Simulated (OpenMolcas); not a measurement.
## Run report: As⁴⁺, multiconfigurational calculation

- system: As⁴⁺.
- method: state-averaged CASSCF, active space 1 electron in the shells 4s 4p, basis ANO-RCC-VQZP, DKH2 scalar Hamiltonian, spin-orbit coupling by RASSI with atomic mean-field integrals (OpenMolcas)

## Input
```
&GATEWAY
Coord
1

As 0.0 0.0 0.0
Basis=ANO-RCC-VQZP
Group=XYZ
NoMove
AngMom=0.0 0.0 0.0
AMFI
&SEWARD
&RASSCF
FileOrb=start.orb
Symmetry=1
Spin=2
nActEl=1 0 0
Inactive=8 6
Ras2=1 3
CIRoot=1 1 1
SDav=1
CIMx=300
Iter=120 100
PrWF=0.3
OrbListing=Nothing
MaxOrb=0
Atom
>>> COPY $Project.JobIph JOB001
&RASSCF
FileOrb=start.orb
Symmetry=2
Spin=2
nActEl=1 0 0
Inactive=8 6
Ras2=1 3
CIRoot=3 3 1
SDav=3
CIMx=300
Iter=120 100
PrWF=0.3
OrbListing=Nothing
MaxOrb=0
Atom
>>> COPY $Project.JobIph JOB002
&RASSI
NrOfJobIphs=2 1 3
1
1 2 3
IphNames
JOB001
JOB002
EJob
SpinOrbit
DIPRint=1.0
SOCoupling=1000.0
Subsets=2
MEES
Property=10
'ANGMOM' 1 'ANGMOM' 2 'ANGMOM' 3 'MLTPL  1' 1 'MLTPL  1' 2 'MLTPL  1' 3
'AMFI' 1 'AMFI' 2 'AMFI' 3 'MLTPL  2' 6
SOProperty=3
'ANGMOM' 1 'ANGMOM' 2 'ANGMOM' 3
```

The file start.orb holds starting orbitals from an earlier step. A driver script formed the levels outside the program, from RASSI's spin-orbit matrix and the active-space energies, averaged over the components of each term or state.

## The program's output (extracts)
```
--- SEWARD ---
Basis set label: AS.ANO-RCC...7S6P4D2F1G.

      Electronic valence basis set:
      ------------------
      Associated Effective Charge  33.000000 au
      Associated Actual Charge     33.000000 au
      Nuclear Model: Point charge

      Shell  nPrim  nBasis  Cartesian Spherical Contaminant
         s      20       7        X
         p      17       6        X
         d      11       4                 X
         f       4       2                 X
         g       2       1                 X
                  Relativistic Douglas-Kroll-Hess integrals:
                    - DKH order of Hamiltonian: 2
                    - DKH order of Properties : 0
                  Atomic mean-field integrals
--- RASSCF ---
Wave function specifications:
      -----------------------------

      Number of closed shell electrons          28
      Number of electrons in active shells       1
      Max number of holes in RAS1 space          0
      Max nr of electrons in RAS3 space          0
      Number of inactive orbitals               14
      Number of active orbitals                  4
      Number of secondary orbitals              50
      Spin quantum number                      0.5
      State symmetry                             1
Orbital specifications:
      -----------------------

      Symmetry species                           1   2
                                                ag  au
      Frozen orbitals                            0   0
      Inactive orbitals                          8   6
      Active orbitals                            1   3
      RAS1 orbitals                              0   0
      RAS2 orbitals                              1   3
      RAS3 orbitals                              0   0
      Secondary orbitals                        27  23
      Deleted orbitals                           0   0
      Number of basis functions                 36  32
      Number of CSFs                             1
      Number of root(s) required                 1
      Iter CI   SX   CI       RASSCF       Energy    max ROT     max BLB   max BLB  Level Ln srch  Step   QN
          iter iter root      energy       change     param      element    value   shift minimum  type update
 Nr of preliminary CI iterations:   1
 ###############################################################################
 ###############################################################################
 ###                                                                         ###
 ###                                                                         ###
 ###    WARNING: Problems in orbital optimization.                           ###
 ###                                                                         ###
 ###                                                                         ###
 ###############################################################################
 ###############################################################################
  Warning: In symmetry  2, orbital p=   7 has diagonal density matrix element D(p,p) close to zero. D(p,p)=  0.000000E+00
  Warning: In symmetry  2, orbital p=   8 has diagonal density matrix element D(p,p) close to zero. D(p,p)=  0.000000E+00
        ...
  Warning: In symmetry  2, orbital p=   7 has diagonal density matrix element D(p,p) close to zero. D(p,p)=  0.000000E+00
  Warning: In symmetry  2, orbital p=   8 has diagonal density matrix element D(p,p) close to zero. D(p,p)=  0.000000E+00
  Warning: In symmetry  2, orbital p=   9 has diagonal density matrix element D(p,p) close to zero. D(p,p)=  0.000000E+00
        4   1    1    1  -255.17018366   -3.18E-12   0.00E+00    9  12 1 -4.60E-08   0.50   0.00    SX    NO
      Convergence after  4 iterations
        5   1    1    1  -255.17018366    4.09E-12   0.00E+00    9  12 1 -4.60E-08   0.50   0.00    SX    NO
      Natural orbitals and occupation numbers for root  1
      sym 1:   1.000000
      sym 2:   0.000000   0.000000   0.000000
::    RASSCF root number  1 Total energy:  -2255.17018366
--- RASSCF ---
Wave function specifications:
      -----------------------------

      Number of closed shell electrons          28
      Number of electrons in active shells       1
      Max number of holes in RAS1 space          0
      Max nr of electrons in RAS3 space          0
      Number of inactive orbitals               14
      Number of active orbitals                  4
      Number of secondary orbitals              50
      Spin quantum number                      0.5
      State symmetry                             2
Orbital specifications:
      -----------------------

      Symmetry species                           1   2
                                                ag  au
      Frozen orbitals                            0   0
      Inactive orbitals                          8   6
      Active orbitals                            1   3
      RAS1 orbitals                              0   0
      RAS2 orbitals                              1   3
      RAS3 orbitals                              0   0
      Secondary orbitals                        27  23
      Deleted orbitals                           0   0
      Number of basis functions                 36  32
      Number of CSFs                             3
      Number of root(s) required                 3
      Iter CI   SX   CI       RASSCF       Energy    max ROT     max BLB   max BLB  Level Ln srch  Step   QN
          iter iter root      energy       change     param      element    value   shift minimum  type update
 Nr of preliminary CI iterations:   1
 ###############################################################################
 ###############################################################################
 ###                                                                         ###
 ###                                                                         ###
 ###    WARNING: Problems in orbital optimization.                           ###
 ###                                                                         ###
 ###                                                                         ###
 ###############################################################################
 ###############################################################################
  Warning: In symmetry  1, orbital p=   9 has diagonal density matrix element D(p,p) close to zero. D(p,p)=  0.000000E+00
      Total energies have been shifted. Add                -2000.00 au
        ...
 ###############################################################################
 ###############################################################################
  Warning: In symmetry  1, orbital p=   9 has diagonal density matrix element D(p,p) close to zero. D(p,p)=  0.000000E+00
        4   1    1    0  -254.72389038   -4.55E-13   0.00E+00    6  16 1 -1.18E-08   0.50   0.00    SX    NO
      Convergence after  4 iterations
        5   1    1    0  -254.72389038   -9.09E-13   0.00E+00    6  16 1 -1.18E-08   0.50   0.00    SX    NO
      Natural orbitals and occupation numbers for root  1
      sym 1:   0.000000
      sym 2:   1.000000  -0.000000   0.000000
      Natural orbitals and occupation numbers for root  2
      sym 1:   0.000000
      sym 2:  -0.000000   1.000000   0.000000
      Natural orbitals and occupation numbers for root  3
      sym 1:   0.000000
      sym 2:   0.000000   0.000000   1.000000
::    RASSCF root number  1 Total energy:  -2254.72389038
::    RASSCF root number  2 Total energy:  -2254.72389038
::    RASSCF root number  3 Total energy:  -2254.72389038
--- RASSI ---
SPIN-FREE ENERGIES:
  (Shifted by EMIN (a.u.) =      -2255.1701836556)

 SF State       Relative EMIN(au)   Rel lowest level(eV)    D:o, cm**(-1)      L_eff

     1             0.0000000000        0.0000000000              0.0000         0.0
     2             0.4462932778       12.1442587614          97950.0526         1.0
     3             0.4462932778       12.1442587614          97950.0526         1.0
     4             0.4462932778       12.1442587614          97950.0526         1.0
     Dipole printing threshold changed to   1.00000000E+00

++ Dipole transition strengths (spin-free states):
   -----------------------------------------------
     for osc. strength at least  1.00000000E+00

  ( Max oscillator strength is only   0.31568180770517140      )
--
Eigenvalues of complex Hamiltonian:
   -----------------------------------
  (Shifted by EMIN (a.u.) =      -2255.1701836556)

 SO State       Relative EMIN(au)   Rel lowest level(eV)    D:o, cm**(-1)     J-value

     1             0.0000000000        0.0000000000              0.0000         0.4
     2             0.0000000000        0.0000000000              0.0000         0.4
     3             0.4357156932       11.8564280222          95628.5412         0.4
     4             0.4357156932       11.8564280222          95628.5412         0.4
     5             0.4515820701       12.2881741310          99110.8084         1.4
     6             0.4515820701       12.2881741310          99110.8084         1.4
     7             0.4515820701       12.2881741310          99110.8084         0.8
     8             0.4515820701       12.2881741310          99110.8084         0.8
Weights of the five most important spin-orbit-free states for each spin-orbit state.

 SO State  Total energy (au)           Spin-free states, spin, and weights
 -------------------------------------------------------------------------------------------------------
    1         0.000000       1 0.5  1.0000    4 0.5  0.0000    3 0.5  0.0000    2 0.5  0.0000
    2         0.000000       1 0.5  1.0000    4 0.5  0.0000    3 0.5  0.0000    2 0.5  0.0000
    3         0.435716       3 0.5  0.3333    2 0.5  0.3333    4 0.5  0.3333    1 0.5  0.0000
    4         0.435716       3 0.5  0.3333    2 0.5  0.3333    4 0.5  0.3333    1 0.5  0.0000
    5         0.451582       4 0.5  0.6667    3 0.5  0.1667    2 0.5  0.1667    1 0.5  0.0000
    6         0.451582       4 0.5  0.6667    3 0.5  0.1667    2 0.5  0.1667    1 0.5  0.0000
    7         0.451582       3 0.5  0.5000    2 0.5  0.5000    4 0.5  0.0000    1 0.5  0.0000
    8         0.451582       3 0.5  0.5000    2 0.5  0.5000    4 0.5  0.0000    1 0.5  0.0000
 -------------------------------------------------------------------------------------------------------
```

## Spin-orbit levels, grouped by J and assigned

| Configuration | Level | E (eV) | LS purity (%) | Landé g |
| --- | --- | --- | --- | --- |
| 4s | ²S₁/₂ | 0 | 100 | 2.002 |
| 4p | ²P°₁/₂ | 11.86 | 100 | 0.666 |
| 4p | ²P°₃/₂ | 12.29 | 100 | 1.334 |

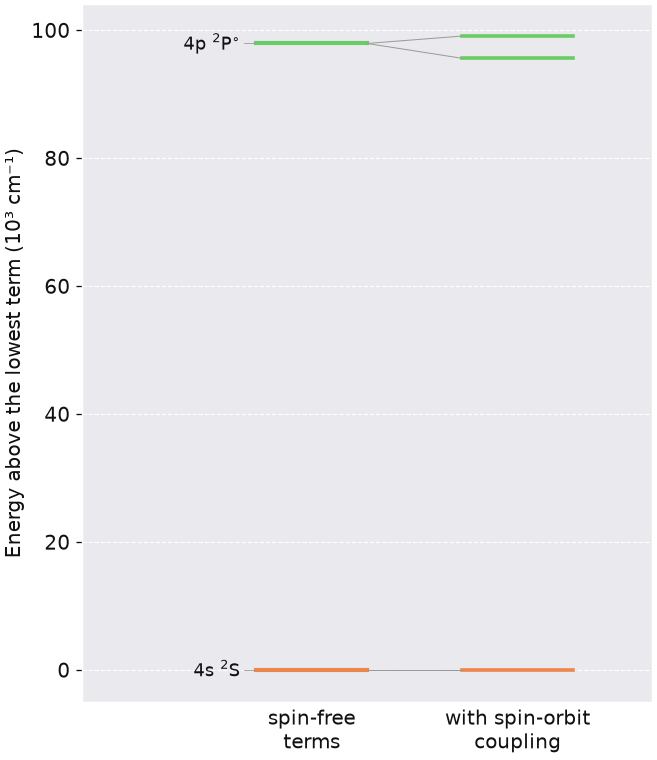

Fig. 1: Terms of As⁴⁺ without and with spin-orbit coupling; the J values are left off. 4s ²S (at 0) gives the one level J = 1/2; 4p ²P° (at 98,000 cm⁻¹) splits over 3,480 cm⁻¹ into J = 1/2, 3/2 from the bottom up (normal). The ground level lies 0 below the lowest term.

## Results in brief

```tsv
quantity	value
outcome	converged
lowest level	4s ²S₁/₂
first excited level	4p ²P°₁/₂, 95,629 cm⁻¹
energy of the lowest spin-free term	−2255.17018 hartree
energy of the lowest spin-orbit level	−2255.17018 hartree
largest spread among components of a term	0.0 cm⁻¹
hardware	1 CPU thread, shared host
wall time	4.7 s
```
